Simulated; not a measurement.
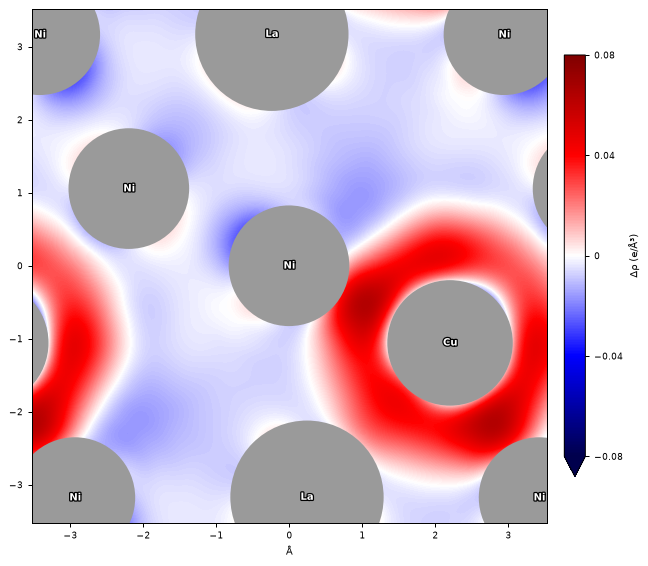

Figure 1: LaCuNi₄. Density of the crystal less the densities of its Cu sublattice and of the rest (La and Ni), each computed alone with the atoms in place (the rest with spin, the Cu sublattice with): a map on the (111) plane of the conventional cell, with grey discs over the atomic cores. Cores are masked to 1.0 Å (La), 0.9 Å (Cu) and 0.8 Å (Ni).

Space group P-6m2; spin-polarised. Net moment 1.0 μB in the 6-atom cell of the calculation; other magnetic orders weren't tried. r2SCAN tends to overestimate the moments of metals. The cell comes from a database of computed structures, not from a measurement.

These are results of DFT r2SCAN, scalar-relativistic, plane waves, PAW, not measurements.

Core electrons are frozen (PAW), so the fields are smoothed inside the atomic spheres.

The calculation's input:

```
crystal:
  lattice:
    - [4.9923574773, 0.0, 0.0]
    - [-2.4961787386, 4.3235084001, 0.0]
    - [0.0, 0.0, 3.93971824]
  atoms:
    - { symbol: La, position: [0.66666667, 0.33333333, 0.0] }
    - { symbol: Cu, position: [0.0, 0.0, 0.0] }
    - { symbol: Ni, position: [0.33333333, 0.66666667, 0.0], spin: 2.0 }
    - { symbol: Ni, position: [0.66471697, 0.83235848, 0.5], spin: 2.0 }
    - { symbol: Ni, position: [0.16764152, 0.83235848, 0.5], spin: 2.0 }
    - { symbol: Ni, position: [0.16764152, 0.33528303, 0.5], spin: 2.0 }
magnetization:
  spin_polarized: true
basis:
  ecutwfc: 500
  fft_grid_basis: typed
kpoints:
  mp_grid: { grid: [9, 9, 8] }
hamiltonian:
  xc: r2scan
  pseudopotentials: { kind: paw }
scf:
  occupations: { method: gaussian, width: 0.05 }
output:
  forces: true
  stress: true
  eigenvalues: true
  bader: true
  write_density: true
  volumetric_format: npy
  populations: true
  elf: true
```

Command:

```sh
dft run input.yaml --threads 2 --pin off --max-ram 4096MiB --backend cpu --events-out ev --progress --plain --runs-dir out
```

The picture shows the conventional cell (a = 4.99 Å, b = 4.99 Å, c = 3.94 Å, α = 90.00°, β = 90.00°, γ = 120.00°).

What does the difference density show?

Over the whole cell, outside the masked cores, the largest gain, 0.06 e/Å³, lies 1.1 Å from a nickel nucleus and 1.3 Å from a copper one, and the largest loss lies at the edge of the masked core of Ni.
About 0.7 e is rearranged for each Cu atom.
By Bader's partition Cu carries −0.22 e, so little net charge passes. Among metals such charges hang on how the charge between the atoms is shared out.

How much energy binds the Cu sublattice to the rest, with both frozen?

E(crystal) − E(Cu sublattice) − E(rest) is −4.7 eV for each Cu atom (negative: bound). The references are the frozen sublattices, not the elements, so this isn't a formation energy.

Run times: 3 timed runs behind this needed 50 s to 7.6 min of wall time each, on 2 threads of Arm Neoverse N1. The hosts were shared with other jobs. The program was a development build.
